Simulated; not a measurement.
# Run report: AlGaP2, single-point calculation

The run: single-point calculation of AlGaP2 (P-4m2, 4 atoms in the cell). Method and program: DFT LDA, scalar-relativistic, plane waves, PAW, no spin polarisation.

The structure was made by swapping elements on the sites of another compound; it need not be a known phase. It belongs to a series of runs on one base structure; here: band edges sought over the zone.

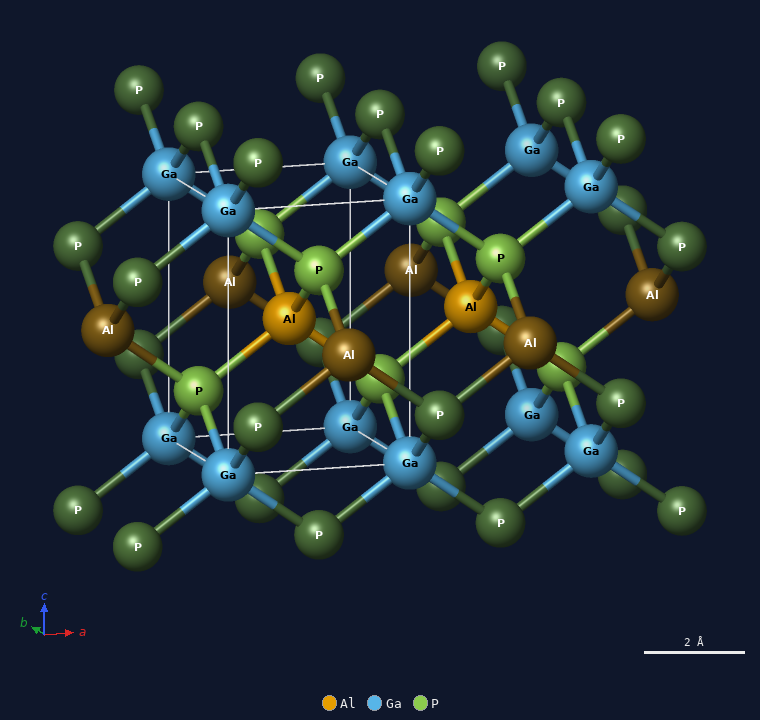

The structure (ball-and-stick view of the cell of the calculation, repeated 2 × 1 × 1, seen slightly off an axis; neighbours outside the cell are drawn fainter).

## Input
```yaml
crystal:
  lattice:
    - [3.8292014313, 0.0, 0.0]
    - [0.0, 3.8292014313, 0.0]
    - [0.0, 0.0, 5.4105782263]
  atoms:
    - { symbol: Al, position: [0.5, 0.5, 0.5] }
    - { symbol: Ga, position: [0.0, 0.0, 0.0] }
    - { symbol: P, position: [0.5, 0.0, 0.7507569802] }
    - { symbol: P, position: [0.0, 0.5, 0.2492430198] }
basis:
  ecutwfc: 420
kpoints:
  mp_grid: { grid: [8, 8, 6] }
  band_path: { path: [VBM, CBM], npoints: 2 }
hamiltonian:
  xc: lda
scf:
  occupations: { method: gaussian, width: 0.02 }
output:
  forces: true
  stress: true
  eigenvalues: true
checkpoint:
  read: start.run
  write: ck
  compress: false
  write_wavefunctions: false
  write_every: 100000
```

Launch command:
```bash
dft run input.yaml --threads 1 --pin off --max-ram 2560MiB --backend cpu --events-out ev --progress --plain --runs-dir out
```

## Log
```
Engine: dft, aarch64-unknown-linux-gnu
Pseudopotentials: kind: paw
Pseudopotential: Al, paw, valence charge 3, recommended cutoff 420 eV (normal), Al.paw
Pseudopotential: Ga, paw, valence charge 13, recommended cutoff 420 eV (normal), Ga.paw
Pseudopotential: P, paw, valence charge 5, recommended cutoff 420 eV (normal), P.paw
Functional definition: SPW92
  exchange = slater_x
  correlation = pw_c
Crystal: 4 atoms, lattice volume = 79.334 Å³
Basis set: ecut = 420 eV, 1523 PW (Γ)
Bands: 17, of which v1, the nominal top of the filled ones, is band 13 counted from 1 (12 counted from 0)
Symmetry: 8 space group operations
Space group: P-4m2 (ITA 115), of the structure as read, at distance tolerance 4.3e-5 Å
k-points: 60 of 384 (time reversal used)
Non-local potential: Al, projectors of the file, l = 0: 2, l = 1: 2, l = 2: 1
Non-local potential: Ga, projectors of the file, l = 0: 2, l = 1: 2, l = 2: 3, l = 3: 1
Non-local potential: P, projectors of the file, l = 0: 2, l = 1: 2, l = 2: 2
PAW form: soft (Blöchl's): semilocal exchange-correlation on the pseudo side does not see the compensation charge
PAW frozen core: Al, regenerated for the run's functional, and the local potential with it (the file was generated under x = pbe(κ = 0.804, μ = 0.2195149727645171), c = pbe(β = 0.06672455060314922))
PAW frozen core: Ga, regenerated for the run's functional, and the local potential with it (the file was generated under x = pbe(κ = 0.804, μ = 0.2195149727645171), c = pbe(β = 0.06672455060314922))
PAW frozen core: P, regenerated for the run's functional, and the local potential with it (the file was generated under x = pbe(κ = 0.804, μ = 0.2195149727645171), c = pbe(β = 0.06672455060314922))
PAW one-centre angular grid: Al, 110 points (default); XC on 64 Gauss nodes
PAW one-centre angular grid: Ga, 590 points (default); XC on 64 Gauss nodes
PAW one-centre angular grid: P, 110 points (default); XC on 64 Gauss nodes
Initial density: read from a saved state, or passed on in memory by an earlier SCF of this step, an earlier step, the calling program or the single point that the run made first
Initial wavefunctions: pseudopotential atomic-orbital guess
Functional: x = slater, c = lda
iter 1 solved again at ethr=4.59e-7 eV; its pass at ethr=3.10e-3 eV (dr2=1.19e-4 eV) is discarded
SCF iter   1: F=—  HF=-5673.791965 eV  |F-HF|=—  |Δ(HF+E_count)|=         —  Δρ=1.22e-6  dr2=1.00e-9  ethr=4.59e-7  ⟨swp⟩=3.3  Hψ=9202  notcnv=0
eigensolver tolerance schedule: the retry pair's looser diagonalisation over-reported the residual by 119268.60 of it (diagonalisation noise at an unbounded share of the residual, at the tolerance the schedule requests for it); recorded, not acted on — ethr = c·dr2/N_el stays at c = 1.0e-1
preconditioner: auto → none  [insulator: Δε(μ)=1.426 eV  Ē_g=12.306 eV  σ=0.020 eV  W_gap=1.00  n_scr=14 (ndim 8)  ℏωp=21.3 eV  f_vac=0.000  D(μ)=0.00/eV (n_scr^D=0)  ε∞_Penn≈4.0]
SCF iter   2: F=—  HF=-5673.791965 eV  |F-HF|=—  |Δ(HF+E_count)|=   2.79e-8  Δρ=1.20e-6  dr2=1.11e-9  ethr=3.85e-12  ⟨swp⟩=8.3  Hψ=5574  notcnv=0
SCF iter   3: F=-5673.791965 eV  HF=-5673.791965 eV  |F-HF|=2.75e-10  |Δ(HF+E_count)|=  6.28e-10  Δρ=5.01e-7  dr2=1.90e-10  ethr=3.85e-12  ⟨swp⟩=1.6  Hψ=3080  notcnv=0
SCF 1 converged in 3 iterations: F = -5673.791965 eV  dr2 = 1.90e-10
  greatest PAW one-centre occupation: 0.994 electrons in one spin orbital (limit 2), on the Ga atom at site 1 (counted from 0), in its partial waves of l = 2
NSCF: frozen V_eff on 40 k-points
NSCF: frozen V_eff on 40 k-points
NSCF: frozen V_eff on 40 k-points
NSCF: frozen V_eff on 40 k-points
NSCF: frozen V_eff on 16 k-points
NSCF: frozen V_eff on 19 k-points
NSCF: frozen V_eff on 14 k-points
NSCF: frozen V_eff on 24 k-points
NSCF: frozen V_eff on 18 k-points
NSCF: frozen V_eff on 17 k-points
NSCF: frozen V_eff on 11 k-points
NSCF: frozen V_eff on 4 k-points
NSCF: frozen V_eff on 11 k-points
NSCF: frozen V_eff on 9 k-points
NSCF: frozen V_eff on 1 k-points
NSCF: frozen V_eff on 3 k-points
SCF converged after 3 iterations
Free energy (F): -5673.791965 eV
Harris-Foulkes:  -5673.791965 eV  (|F-HF|=2.75e-10)
Internal energy: -5673.791965 eV  (E = F + TS)
E sigma→0 (E₀):  -5673.791965 eV
Fermi energy:    6.818034 eV
--- Per-component energies (eV) ---
  E_band       = -63.835679
  E_kinetic    = 282.168354
  E_local      = -2578.293651  (includes V_loc(G=0)·N_el)
  E_nonlocal   = 509.017114
  E_hartree    = 1184.512028
  E_xc         = -231.487091
  E_vxc        = -210.899820  (∫ρ·V_xc dr)
  E_paw        = -3436.639626  (= ΣΔE_a)
  E_vpaw       = -434.851295  (= ΣTr[D̂ρ^β])
  E_aug_tail   = -0.000115  (compensation charges beyond the density's cutoff)
  E_ewald      = -1405.087878
  E_core_change = 2.018899  (= ΣΔE_core)
  E_smearing   = -0.000000  (= −TS)
  E_closure    = 0.000000  (closes the sum)
  Σ components = -5673.791965   (vs F -5673.791965, Δ=0.00e0)
--- Forces (eV/Å), atoms counted from 1 ---
  atom   1  Al    -0.00000000     0.00000000     0.00000000
  atom   2  Ga    -0.00000000     0.00000000     0.00000000
  atom   3  P      0.00000000     0.00000000     0.00204508
  atom   4  P      0.00000000     0.00000000    -0.00204508
  max |Σ_I F_I| component: 1.39e-17 eV/Å
--- Stress (GPa, compression-positive) ---
        0.012992       0.000000      -0.000000
        0.000000       0.012992       0.000000
       -0.000000       0.000000       0.009319
  P = ⅓ Tr σ = 0.0118 GPa (0.118 kbar)
--- Band table (eV; the first three rows and the last of 60) ---
  k-point 0: bands = ["-8.4688", "-8.3757", "-8.3757", "-8.3252", "-8.2908", "-6.0778", "-3.2811", "-0.0717", "3.6269", "3.6269", "6.0535", "6.1051", "6.1051", "7.5991", "7.8394", "8.9206", "10.2459"]
  k-point 1: bands = ["-8.4701", "-8.3759", "-8.3759", "-8.3247", "-8.2908", "-5.9668", "-3.6408", "0.4088", "3.7338", "3.7338", "5.3786", "5.8189", "5.8189", "7.5863", "8.2704", "9.4982", "9.9203"]
  k-point 2: bands = ["-8.4727", "-8.3762", "-8.3762", "-8.3238", "-8.2907", "-5.6483", "-4.3338", "1.4533", "4.0433", "4.0433", "4.1583", "5.2144", "5.2144", "7.8830", "8.9679", "9.2218", "10.3583"]
  k-point 59: bands = ["-8.4396", "-8.4396", "-8.3401", "-8.3246", "-8.2967", "-3.2068", "-3.2068", "-0.4022", "0.8545", "2.4754", "2.7214", "2.8525", "2.8525", "10.4884", "10.4884", "11.2556", "11.7976"]
```

## Key numbers

- outcome: converged
- space group (tolerance 0.01 Å): P-4m2 (115)
- electrons treated: 26
- free energy: −5673.7920 eV
- Fermi energy: 6.818 eV
- gap on the k-point mesh: 1.43 eV
- gap on the band path: 1.41 eV
- pressure: 0.01 GPa
- largest force (length of the vector): 0.002 eV/Å
- hardware: 1 thread of Arm Neoverse V1, 24 GiB of memory available, shared host
- wall time: 26 s
- peak memory: 0.37 GiB
